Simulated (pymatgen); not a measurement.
# Ba seen with X-rays and with neutrons

Barium, cubic, space group Im3̄m (No. 229), a = 5.013 Å. Both patterns were computed from this one structure by kinematic theory, for Cu Kα radiation (1.5418 Å) and neutrons of 1.594 Å (nuclear scattering alone). The axis d doesn’t depend on the wavelength, so lines of the same planes stand at the same place.

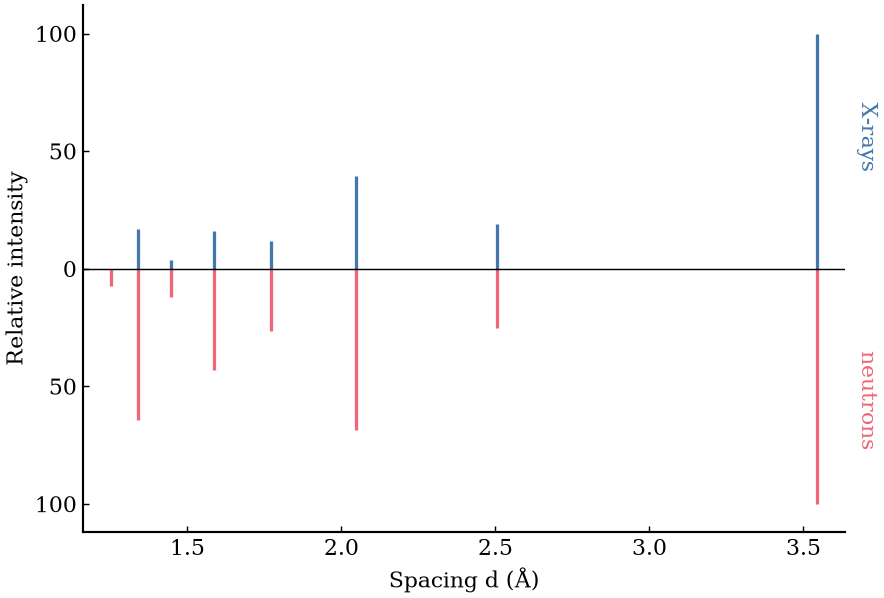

(110), at d = 3.545 Å, is the strongest line with both in the range shown. (321) goes from 17 % with X-rays to 64 % with neutrons. The X-ray pattern was computed with a B factor of 1.1 Å², the neutron pattern with a B factor of 0.3 Å². Both patterns are scaled to their strongest line in the range shown; lines under about 2 % are missing.

Measured cost of the runs behind these results (pymatgen, Ba), all on 1 thread of Arm Neoverse N1, shared host:

| run | wall time |
| --- | --- |
| X-ray powder pattern | 3 s |
| neutron powder pattern | 3.1 s |
